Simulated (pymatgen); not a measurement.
# Neutron powder lines of LuRh₂Si₂

LuRh₂Si₂ is tetragonal, space group I4/mmm (No. 139). The neutron powder pattern was calculated from the crystal structure from 5° to 105° for neutrons of 1.5402 Å (kinematic theory, the nuclei alone scatter, the atoms at rest). Lines under 1 % of the strongest are left out.

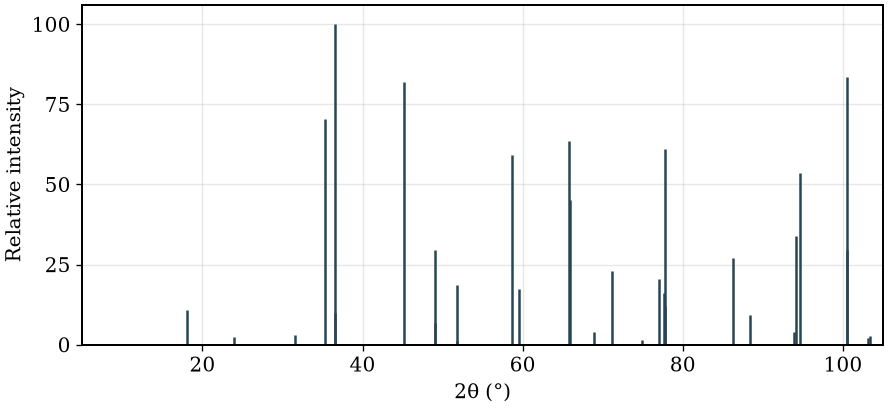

**Which spacing of lattice planes gives the strongest line?** d = λ / (2 sin θ) = 1.5402 / (2 × sin 18.290°) = 2.454 Å; the planes are (112).

**(200) stands at 45.23° and (008) at 77.62°. What are a and c of this tetragonal cell?** (200) gives a = d√(h² + k²) = 2.002 × 2.000 = 4.00 Å; (008) gives c = 8d = 8 × 1.229 = 9.83 Å.

**Where would the line at 94.67° stand with neutrons of 1.15 Å?** The spacing stays at 1.047 Å, so sin θ = 1.15 / (2 × 1.047) = 0.5492 and 2θ = 66.6°.

Cost of the run (pymatgen, neutron powder pattern, LuSi2Rh2): 3.3 s of wall time on 1 thread of Arm Neoverse N1, shared host.
